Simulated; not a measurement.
## Molecular dynamics of C₆H₄Sn

The run: molecular dynamics of C₆H₄Sn, SMILES C#[C][SnH]([C]#C)[C]#C. Method and program: RKS BLYP/def2-SVP.

The geometry comes from this level: PBE0-D4/def2-TZVP. Figures and captions count atoms from 1; the log counts them from 0 in places.

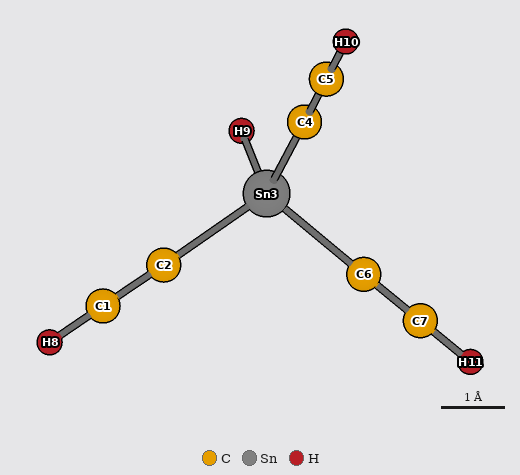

Figure 1. The structure as given in the input (ball-and-stick view, seen at a tilt; atoms are numbered from 1 in the order of the input). Sticks mark near contacts. Bond lengths as drawn: C–C 1.21 Å, C–H 1.07 Å, C–Sn 2.07 Å and H–Sn 1.69 Å.

**Input**
```yaml
crystal:
  periodic: [false, false, false]
  atoms:
    - {symbol: C, position_ang: [0.228851, -2.827552, 1.263271]}
    - {symbol: C, position_ang: [0.110056, -1.652624, 1.022043]}
    - {symbol: Sn, position_ang: [-0.097238, 0.374233, 0.648769]}
    - {symbol: C, position_ang: [1.608849, 1.038203, -0.320213]}
    - {symbol: C, position_ang: [2.604841, 1.440257, -0.867122]}
    - {symbol: C, position_ang: [-1.714294, 0.644067, -0.617253]}
    - {symbol: C, position_ang: [-2.664865, 0.815823, -1.338136]}
    - {symbol: H, position_ang: [0.334297, -3.868279, 1.469753]}
    - {symbol: H, position_ang: [-0.327481, 1.224002, 2.095866]}
    - {symbol: H, position_ang: [3.485178, 1.791192, -1.355707]}
    - {symbol: H, position_ang: [-3.502794, 0.963778, -1.980671]}
basis:
  gaussian: {orbitals: def2-SVP}
hamiltonian: {xc: {name: BLYP}}
md: {timestep: 1 fs, n_steps: 20, ensemble: nve, temperature: 700, initial_velocities: maxwell_boltzmann, seed: 489}
```

Hardware: 4 threads of Arm Neoverse V1, 23 GiB of memory available, shared host.

Run as:
```bash
dft run in.yaml --threads 4 --pin off --events-out ev --progress --plain --max-ram 11315MiB
```

**Output**
```
Functional definition: BLYP
  name "BLYP"
  cite "Becke, Phys. Rev. A 38, 3098 (1988) doi:10.1103/PhysRevA.38.3098"
  cite "Lee, Yang & Parr, Phys. Rev. B 37, 785 (1988) doi:10.1103/PhysRevB.37.785"
  parameter beta = 0.0042
  parameter a = 0.04918
  parameter b = 0.132
  parameter c = 0.2533
  parameter d = 0.349
  exchange = b88_x(beta = beta)
  correlation = lyp_c(a = a, b = b, c = c, d = d)
1471 factors; their error is unknown
mean field evaluation 1: about -12085.5383 eV, gradient 7.7e1 eV
mean field evaluation 2: about -12058.8471 eV, gradient 1.2e2 eV
mean field evaluation 4: about -12101.2304 eV, gradient 2.9e1 eV
mean field evaluation 8: about -12103.2857 eV, gradient 1.1e-1 eV
mean field evaluation 16: about -12103.2511 eV, gradient 3.6e-4 eV
mean field -12103.25108271 eV, -444.7862734114 hartree, gradient 4.7e-5 eV, S^2 0.000000; 0 other end points of the search recorded, 0 dependent functions left out
the calculation of the forces begins
reference -12103.25148920 eV, -444.7862883495 hartree; 31, 31 occupied and 99, 99 virtual orbitals, 1471 factors
md step     0: t =     0.00 fs  T =   700.0 K  F+E_penalty+E_count = -12103.25108271 eV  E_kin = 0.814338 eV  conserved = -12102.43674472 eV  (28 SCF iters)
these checks for a lower state are left out or cut short: starts, cluster_reference, orbital_swaps, neighbouring_geometries, increment
1471 factors; their error is unknown
mean field -12103.22937390 eV, -444.7854756273 hartree, gradient 7.9e-6 eV, S^2 0.000000; 0 other end points of the search recorded, 0 dependent functions left out
[... from here on the field's lines of each further geometry are left out, up to the last ...]
md step     1: t =     1.00 fs  T =   682.3 K  F+E_penalty+E_count = -12103.22937390 eV  E_kin = 0.793727 eV  conserved = -12102.43564667 eV  (31 SCF iters)
md step     2: t =     2.00 fs  T =   631.3 K  F+E_penalty+E_count = -12103.16661232 eV  E_kin = 0.734386 eV  conserved = -12102.43222592 eV  (31 SCF iters)
md step     3: t =     3.00 fs  T =   585.5 K  F+E_penalty+E_count = -12103.11296850 eV  E_kin = 0.681134 eV  conserved = -12102.43183463 eV  (32 SCF iters)
md step     4: t =     4.00 fs  T =   554.1 K  F+E_penalty+E_count = -12103.07770298 eV  E_kin = 0.644603 eV  conserved = -12102.43309960 eV  (32 SCF iters)
md step     5: t =     5.00 fs  T =   523.2 K  F+E_penalty+E_count = -12103.04217733 eV  E_kin = 0.608628 eV  conserved = -12102.43354953 eV  (32 SCF iters)
md step     6: t =     6.00 fs  T =   485.1 K  F+E_penalty+E_count = -12102.99719047 eV  E_kin = 0.564336 eV  conserved = -12102.43285434 eV  (32 SCF iters)
md step     7: t =     7.00 fs  T =   447.4 K  F+E_penalty+E_count = -12102.95187031 eV  E_kin = 0.520505 eV  conserved = -12102.43136490 eV  (33 SCF iters)
md step     8: t =     8.00 fs  T =   426.0 K  F+E_penalty+E_count = -12102.92645885 eV  E_kin = 0.495553 eV  conserved = -12102.43090571 eV  (33 SCF iters)
md step     9: t =     9.00 fs  T =   422.3 K  F+E_penalty+E_count = -12102.92445809 eV  E_kin = 0.491224 eV  conserved = -12102.43323367 eV  (32 SCF iters)
md step    10: t =    10.00 fs  T =   409.1 K  F+E_penalty+E_count = -12102.91145460 eV  E_kin = 0.475903 eV  conserved = -12102.43555160 eV  (33 SCF iters)
md step    11: t =    11.00 fs  T =   363.8 K  F+E_penalty+E_count = -12102.85684745 eV  E_kin = 0.423238 eV  conserved = -12102.43360914 eV  (33 SCF iters)
md step    12: t =    12.00 fs  T =   308.9 K  F+E_penalty+E_count = -12102.78946919 eV  E_kin = 0.359354 eV  conserved = -12102.43011535 eV  (32 SCF iters)
md step    13: t =    13.00 fs  T =   283.4 K  F+E_penalty+E_count = -12102.75952109 eV  E_kin = 0.329672 eV  conserved = -12102.42984909 eV  (32 SCF iters)
md step    14: t =    14.00 fs  T =   294.7 K  F+E_penalty+E_count = -12102.77384362 eV  E_kin = 0.342806 eV  conserved = -12102.43103738 eV  (32 SCF iters)
md step    15: t =    15.00 fs  T =   328.8 K  F+E_penalty+E_count = -12102.81436781 eV  E_kin = 0.382511 eV  conserved = -12102.43185718 eV  (32 SCF iters)
md step    16: t =    16.00 fs  T =   373.3 K  F+E_penalty+E_count = -12102.86676208 eV  E_kin = 0.434223 eV  conserved = -12102.43253902 eV  (33 SCF iters)
md step    17: t =    17.00 fs  T =   419.5 K  F+E_penalty+E_count = -12102.92107038 eV  E_kin = 0.488079 eV  conserved = -12102.43299149 eV  (32 SCF iters)
md step    18: t =    18.00 fs  T =   460.1 K  F+E_penalty+E_count = -12102.96944211 eV  E_kin = 0.535223 eV  conserved = -12102.43421955 eV  (32 SCF iters)
md step    19: t =    19.00 fs  T =   478.7 K  F+E_penalty+E_count = -12102.99271444 eV  E_kin = 0.556846 eV  conserved = -12102.43586809 eV  (32 SCF iters)
the calculation of the forces begins
reference -12102.97002578 eV, -444.7759447595 hartree; 31, 31 occupied and 99, 99 virtual orbitals, 1471 factors
1471 factors; their error is unknown
mean field evaluation 192: about -12102.9696 eV, gradient 9.2e-2 eV
mean field -12102.96961222 eV, -444.7759295618 hartree, gradient 2.2e-5 eV, S^2 0.000000; 1 other end points of the search recorded, 0 dependent functions left out
the calculation of the forces begins
reference -12102.97002578 eV, -444.7759447595 hartree; 31, 31 occupied and 99, 99 virtual orbitals, 1471 factors
md step    20: t =    20.00 fs  T =   459.9 K  F+E_penalty+E_count = -12102.96961222 eV  E_kin = 0.535076 eV  conserved = -12102.43453628 eV  (32 SCF iters)
```

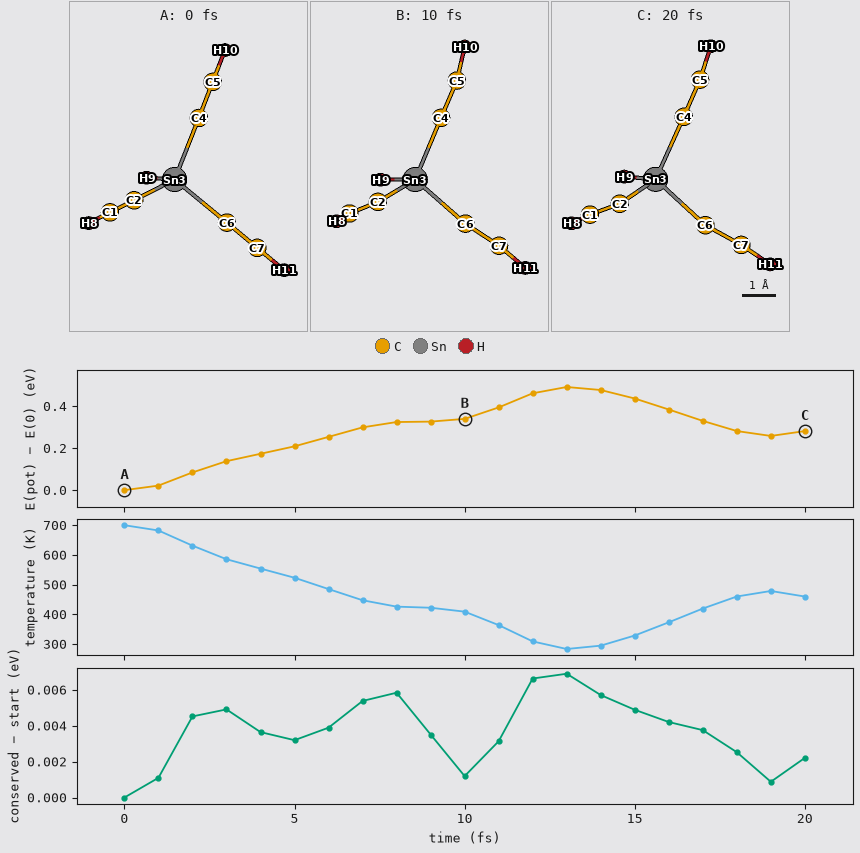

Figure 2. Frames of the molecular dynamics (ball-and-stick, seen at a tilt) above the curves, on which the letters mark them. The trajectory kept here has 21 frames over 20 fs. The temperature starts at 700 K, ranges from 283 to 700 K and averages 380 K over the second half. The potential energy ends 0.281 eV above its first value. The conserved quantity stays within 0.0069 eV. After an unweighted best fit of the last frame on the first, the root-mean-square displacement is 0.19 Å, and H10 has moved furthest (0.35 Å).

```
Total energy: -12102.97002578 eV, -444.7759447595 hartree
Atom 0 at     0.153144    -2.849683     1.344594 Å, force    -0.044674     0.810242    -1.056802 eV/Å
Atom 1 at    -0.003421    -1.695113     0.904930 Å, force     0.430115    -1.550797     1.090581 eV/Å
Atom 2 at    -0.091823     0.377165     0.680071 Å, force     1.101758    -0.787255    -1.698135 eV/Å
Atom 3 at     1.668326     0.966484    -0.466468 Å, force    -0.061835     0.500999     0.170052 eV/Å
Atom 4 at     2.605801     1.604701    -0.966083 Å, force    -0.862651    -0.391755     0.800089 eV/Å
Atom 5 at    -1.750619     0.548325    -0.538332 Å, force    -1.678139     0.969802    -1.995938 eV/Å
Atom 6 at    -2.568543     0.824436    -1.442445 Å, force     1.387174    -0.496225     1.911162 eV/Å
Atom 7 at     0.325713    -3.920247     1.429306 Å, force    -0.109304     0.154706     0.284989 eV/Å
Atom 8 at    -0.227164     1.080331     2.136560 Å, force    -0.043088     0.822705     1.273426 eV/Å
Atom 9 at     3.424919     2.245428    -1.244318 Å, force     0.219022    -0.067655    -0.342092 eV/Å
Atom 10 at    -3.352751     1.063211    -2.127816 Å, force    -0.338379     0.035235    -0.437332 eV/Å
Dipole moment:    -0.023811     0.208075     0.119945 e Å
```

**Trajectory as extended XYZ (Å, eV, eV/Å), 9 of the 21 frames kept, from step=0 to step=20**
```
11
Properties=species:S:1:pos:R:3:forces:R:3 step=0 time_fs=0.0 energy=-12103.25108 temperature=700.0
C     0.2289   -2.8276    1.2633    0.1678  -1.6711   0.3434
C     0.1101   -1.6526    1.0220   -0.1589   1.5655  -0.3080
Sn   -0.0972    0.3742    0.6488   -0.0353   0.1287   0.2202
C     1.6088    1.0382   -0.3202   -1.3233  -0.5261   0.7368
C     2.6048    1.4403   -0.8671    1.4174   0.5718  -0.7762
C    -1.7143    0.6441   -0.6173    1.2589  -0.2209   0.9679
C    -2.6649    0.8158   -1.3381   -1.3524   0.2447  -1.0246
H     0.3343   -3.8683    1.4698    0.0575  -0.5634   0.1125
H    -0.3275    1.2240    2.0959   -0.0540   0.1998   0.3399
H     3.4852    1.7912   -1.3557    0.4765   0.1908  -0.2645
H    -3.5028    0.9638   -1.9807   -0.4543   0.0802  -0.3473
11
Properties=species:S:1:pos:R:3:forces:R:3 step=2 time_fs=2.0 energy=-12103.16661 temperature=631.3
C     0.2189   -2.8226    1.2805    0.2778  -2.1014   0.0860
C     0.0965   -1.6445    1.0026   -0.0078   0.2153   0.0551
Sn   -0.0975    0.3743    0.6515    0.3805  -0.2507  -0.5227
C     1.6107    1.0278   -0.3319   -0.7985  -0.3368   0.4024
C     2.6037    1.4514   -0.8838    1.7699   0.9199  -0.7315
C    -1.7054    0.6296   -0.5972   -0.7630   0.1888  -0.6776
C    -2.6538    0.8153   -1.3533    1.2399  -0.2275   1.0779
H     0.3519   -3.9152    1.4061   -0.1432   0.9277   0.0457
H    -0.3217    1.1561    2.0650   -0.1655   0.7467   1.2137
H     3.5131    1.8942   -1.3075   -0.4740  -0.3238   0.0968
H    -3.4858    0.9851   -1.9563   -1.3161   0.2419  -1.0460
11
Properties=species:S:1:pos:R:3:forces:R:3 step=5 time_fs=5.0 energy=-12103.04218 temperature=523.2
C     0.2055   -2.8259    1.3060    0.0785   0.3990  -0.9191
C     0.0765   -1.6333    0.9744    0.3121  -2.5670   0.8719
Sn   -0.0977    0.3742    0.6554    0.6343   0.0243  -0.2505
C     1.6101    1.0108   -0.3478    1.1587   0.5658  -0.7079
C     2.6112    1.4734   -0.9121   -0.0380   0.3580   0.5882
C    -1.6977    0.6094   -0.5721   -2.2274   0.5739  -1.9846
C    -2.6310    0.8135   -1.3703    0.2624   0.0086   0.7250
H     0.3675   -3.9199    1.3167   -0.1817   0.7819   0.3029
H    -0.3246    1.1079    2.1053   -0.1010   0.7016   1.0396
H     3.5184    2.0221   -1.2292   -0.6759  -0.6055  -0.0204
H    -3.5306    1.0293   -1.9779    0.7781  -0.2407   0.3549
11
Properties=species:S:1:pos:R:3:forces:R:3 step=8 time_fs=8.0 energy=-12102.92646 temperature=426.0
C     0.1926   -2.8263    1.3253   -0.2011   2.4965  -1.3112
C     0.0585   -1.6392    0.9521    0.3812  -2.9315   1.1971
Sn   -0.0974    0.3741    0.6592    0.5612   0.6264   0.9497
C     1.6173    0.9976   -0.3684    1.9871   1.0714  -1.1733
C     2.6183    1.4976   -0.9364   -2.1461  -0.7527   1.6847
C    -1.7050    0.5931   -0.5605   -1.6981   0.5680  -1.6304
C    -2.6060    0.8117   -1.3818   -0.6786   0.2437   0.2049
H     0.3698   -3.8703    1.2518    0.0635  -0.9724   0.4030
H    -0.3350    1.1160    2.2266    0.1343   0.0390  -0.3846
H     3.4752    2.1049   -1.1552    0.4116  -0.0024  -0.4801
H    -3.5235    1.0557   -1.9798    1.1852  -0.3860   0.5403
11
Properties=species:S:1:pos:R:3:forces:R:3 step=10 time_fs=10.0 energy=-12102.91145 temperature=409.1
C     0.1834   -2.8179    1.3331    0.0752   0.4022  -1.0097
C     0.0480   -1.6547    0.9420    0.1990  -1.0894   0.7976
Sn   -0.0970    0.3743    0.6620    0.5516   0.6719   1.2598
C     1.6296    0.9929   -0.3866    1.1294   0.7301  -0.6879
C     2.6155    1.5113   -0.9463   -1.4888  -0.4086   1.3953
C    -1.7170    0.5845   -0.5595   -0.6462   0.3872  -0.7683
C    -2.5916    0.8113   -1.3885   -0.0792   0.0605   0.5066
H     0.3724   -3.8708    1.2278   -0.0318  -0.4649   0.4973
H    -0.3368    1.1271    2.2975    0.2235  -0.2284  -0.9915
H     3.4582    2.1551   -1.1258    0.3636  -0.0619  -0.5064
H    -3.4641    1.0558   -1.9562   -0.2962   0.0013  -0.4929
11
Properties=species:S:1:pos:R:3:forces:R:3 step=12 time_fs=12.0 energy=-12102.78947 temperature=308.9
C     0.1744   -2.8083    1.3376    0.5268  -2.8369  -0.4512
C     0.0382   -1.6736    0.9343   -0.0672   1.4476   0.0921
Sn   -0.0964    0.3747    0.6652    0.5911   0.5121   1.1522
C     1.6455    0.9904   -0.4070   -0.5067  -0.0610   0.2413
C     2.6083    1.5239   -0.9519    0.4440   0.7744   0.5496
C    -1.7310    0.5771   -0.5608    0.7404   0.0919   0.4710
C    -2.5775    0.8112   -1.3935   -0.0814   0.0269   0.2493
H     0.3736   -3.8879    1.2230   -0.2216   0.5540   0.6358
H    -0.3303    1.1300    2.3313    0.2494  -0.3188  -1.2094
H     3.4537    2.2018   -1.1156   -0.2141  -0.5303  -0.4104
H    -3.4158    1.0560   -1.9511   -1.4606   0.3404  -1.3204
11
Properties=species:S:1:pos:R:3:forces:R:3 step=15 time_fs=15.0 energy=-12102.81437 temperature=328.8
C     0.1643   -2.8117    1.3421    0.5302  -3.1274  -0.0826
C     0.0229   -1.6922    0.9230   -0.1596   2.5502  -0.2210
Sn   -0.0952    0.3756    0.6707    0.7215   0.1604   0.4777
C     1.6648    0.9856   -0.4353   -2.1602  -0.9337   1.1907
C     2.6012    1.5482   -0.9576    1.6593   1.4589  -0.1811
C    -1.7464    0.5663   -0.5589    1.9745  -0.1949   1.7174
C    -2.5598    0.8120   -1.4021   -3.0692   0.9020  -2.2489
H     0.3601   -3.8778    1.2609   -0.1216   0.0095   0.5815
H    -0.3030    1.1125    2.2979    0.1970  -0.1624  -0.8729
H     3.4317    2.2338   -1.1297   -0.0893  -0.4317  -0.4319
H    -3.4241    1.0738   -2.0222    0.5175  -0.2308   0.0711
11
Properties=species:S:1:pos:R:3:forces:R:3 step=18 time_fs=18.0 energy=-12102.96944 temperature=460.1
C     0.1575   -2.8349    1.3453   -0.0432   0.7072  -0.8130
C     0.0067   -1.6945    0.9109    0.2135  -0.1000   0.6510
Sn   -0.0934    0.3766    0.6765    0.9798  -0.3717  -0.7985
C     1.6701    0.9750   -0.4559   -1.1638  -0.2724   0.7015
C     2.6040    1.5816   -0.9637   -0.3331  -0.0097   0.5283
C    -1.7495    0.5547   -0.5466   -0.0327   0.4279  -0.2701
C    -2.5611    0.8183   -1.4241   -1.3641   0.3858  -0.6532
H     0.3375   -3.8744    1.3486    0.1002  -1.1899   0.4598
H    -0.2594    1.0838    2.1952    0.0481   0.3972   0.3578
H     3.4088    2.2346   -1.1825    0.7978   0.3378  -0.5910
H    -3.4038    1.0763   -2.0968    0.7974  -0.3123   0.4274
11
Properties=species:S:1:pos:R:3:forces:R:3 step=20 time_fs=20.0 energy=-12102.96961 temperature=459.9
C     0.1531   -2.8497    1.3446   -0.0447   0.8102  -1.0568
C    -0.0034   -1.6951    0.9049    0.4301  -1.5508   1.0906
Sn   -0.0918    0.3772    0.6801    1.1018  -0.7873  -1.6981
C     1.6683    0.9665   -0.4665   -0.0618   0.5010   0.1701
C     2.6058    1.6047   -0.9661   -0.8627  -0.3918   0.8001
C    -1.7506    0.5483   -0.5383   -1.6781   0.9698  -1.9959
C    -2.5685    0.8244   -1.4424    1.3872  -0.4962   1.9112
H     0.3257   -3.9202    1.4293   -0.1093   0.1547   0.2850
H    -0.2272    1.0803    2.1366   -0.0431   0.8227   1.2734
H     3.4249    2.2454   -1.2443    0.2190  -0.0677  -0.3421
H    -3.3528    1.0632   -2.1278   -0.3384   0.0352  -0.4373
```

**Summary**

- outcome: finished
- mean temperature over the second half: 380 K
- trajectory: 20 steps, 20 fs
- ensemble: nve
- temperature in the input: 700 K
- time step: 1 fs
- potential energy (last step): −12102.9700 eV
- SCF solution under orbital rotations (last step): stable
- largest force (length of the vector) (last step): 2.782 eV/Å
- dipole moment (last step): 1.16 D
- wall time: 31 s (CPU time 1.9 min)
- peak memory: 0.18 GiB

So short a trajectory is not equilibrated.
